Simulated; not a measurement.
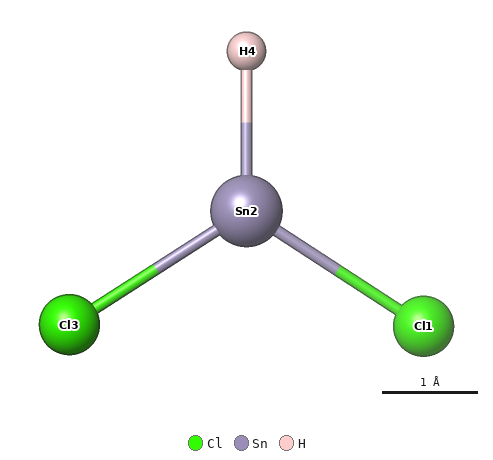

*The input geometry (ball-and-stick view, seen on its broad side; atoms are numbered from 1 in the order of the input). Sticks mark near contacts.*

Bond lengths as drawn: Cl–Sn 2.23 Å and H–Sn 1.68 Å.

# Run report: SnHCl2 (charge +1), single-point calculation

SnHCl2, charge +1, SMILES [Cl][SnH+][Cl], computed with RKS PBE-D4/def2-TZVPP.

The geometry is a minimum found at another level. The geometry comes from this level: PBE0-D4/def2-TZVP.

**Output**
```
Functional definition: PBE
  name "PBE"
  cite "Perdew, Burke & Ernzerhof, Phys. Rev. Lett. 77, 3865 (1996) doi:10.1103/PhysRevLett.77.3865"
  parent pbe
  parameter kappa = 0.804
  parameter beta = 0.06672455060314922
  exchange = pbe_x(kappa = kappa, mu = beta*pi^2/3)
  correlation = pbe_c(beta = beta)
1035 factors; their error is unknown
mean field evaluation 1: about -30872.3688 eV, gradient 4.5e1 eV
mean field evaluation 2: about -30850.6961 eV, gradient 9.8e1 eV
mean field evaluation 4: about -30877.0746 eV, gradient 5.4e0 eV
mean field evaluation 8: about -30877.1086 eV, gradient 2.2e-1 eV
mean field -30877.10867556 eV, -1134.7128145709 hartree, gradient 7.2e-5 eV, S^2 0.000000; 0 other end points of the search recorded, 0 dependent functions left out
reference -30877.10871178 eV, -1134.7128159021 hartree; 28, 28 occupied and 120, 120 virtual orbitals, 1035 factors
Total energy: -30877.21074976 eV, -1134.7165657286 hartree
```

This output came from the following input.

**Input file**
```yaml
crystal:
  periodic: [false, false, false]
  atoms:
    - {symbol: Cl, position_ang: [-2.096849, 0.138752, -0.383856]}
    - {symbol: Sn, position_ang: [0.103223, 0.147893, -0.024881]}
    - {symbol: Cl, position_ang: [0.936059, -1.801927, 0.663485]}
    - {symbol: H, position_ang: [1.057567, 1.515272, -0.254747]}
basis:
  gaussian: {orbitals: def2-TZVPP}
total_charge: 1
hamiltonian: {xc: pbe, dispersion: d4}
```

Command:
```bash
dft run in.yaml --threads 2 --pin off --events-out ev --progress --plain --max-ram 4352MiB
```

**Summary**

- outcome: converged
- total energy: −30877.2107 eV
- mean-field energy: −30877.1087 eV
- dispersion energy: −0.1020 eV
- SCF solution under orbital rotations: stable
- hardware: 2 threads of Arm Neoverse V1, 23 GiB of memory available, shared host
- wall time: 1.5 s (CPU time 2.7 s)
- peak memory: 0.17 GiB
